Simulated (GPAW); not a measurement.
Two runs on WSe2 (P6_3/mmc).

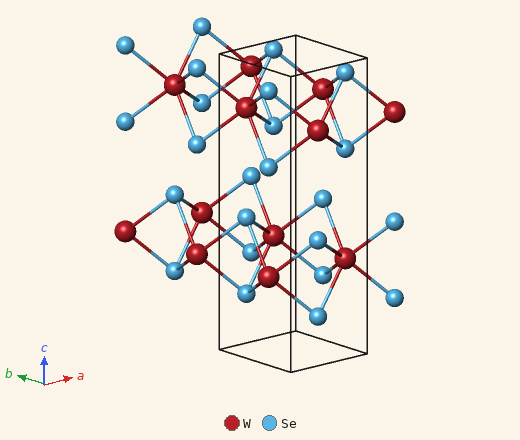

The structure (tungsten red, selenium blue). 2×3×1 cells are drawn.

The database entry behind the starting cell differs from later determinations by our own check (a about 0.2 % long), so it need not match the best structure at ambient conditions.

It takes space group P6_3/mmc (No. 194, hexagonal). The conventional cell has a = 3.290 Å, b = 3.290 Å, c = 12.970 Å, α = 90.00°, β = 90.00°, γ = 120.00°. Nearest to W lie 6 Se at 2.53 Å. Nearest to Se lie 3 W at 2.53 Å. Farther neighbours and most contacts between anions are not listed.

```xyz
6
Lattice="3.2900 0.0000 0.0000 -1.6450 2.8492 0.0000 0.0000 0.0000 12.9700" Properties=species:S:1:pos:R:3 pbc="T T T"
W     0.0000    1.8995    3.2425
W     1.6450    0.9497    9.7275
Se    0.0000    1.8995    8.0544
Se    1.6450    0.9497    1.5694
Se    0.0000    1.8995   11.4006
Se    1.6450    0.9497    4.9156
```

The cell and positions come from the Crystallography Open Database and are kept as given unless a step says otherwise. Spin-orbit coupling is left out unless a run names it.

The first (GPAW, G0W0 on PBE, PAW, 6×6×1 mesh, 362 bands, screening to 120 eV, Godby-Needs plasmon pole) moved the gap on the mesh from 0.97 eV to 1.27 eV.

Q: What gap does the second give (GPAW, one-shot HSE06 on PBE, PAW, 6×6×1 mesh, static)?

1.37 eV, that is +0.10 eV from the first. A hybrid holds a fixed share of exchange, and no screening is computed.

The 6×6×1 mesh is coarse for this cell, which bears on the long-range parts of exchange and screening.

Wall times in the study that this comes from, which may hold more runs than are used here (GPAW, WSe2, 6 atoms, cutoff 450 eV), all on 4 MPI ranks of Arm Neoverse V1, shared host:

| run | level | k-mesh | bands | screening cutoff | frequencies | wall time |
| --- | --- | --- | --- | --- | --- | --- |
| SCF | PBE | 9×9×2 | – | – | – | 19 s |
| states at fixed density | PBE | 6×6×1 | 790 | – | – | 46 s |
| G0W0 | PBE | 6×6×1 | 362 | 120 eV | plasmon pole | 5 min |
| hybrid levels | HSE06 on PBE | 6×6×1 | – | – | – | 6.4 s |

Each time is that of one step. Some steps read the files of earlier runs, which need not all be listed here.

[Paths, hosts, dates, memory and timing lines, banners, echoed tables and standing remarks are left out of the program output.]

[Logs are printed without paths, hosts, clocks, repeated set-up lines and the standing remarks that a program may print on its own settings, such as how far it seeks lower states.]

[Runs of the session that timed out or met a known fault of the program may be left out.]

[Hosts, paths, dates, database ids (printed as entryN), source tags and the programs' standing remarks are cut or masked in the printed files.]
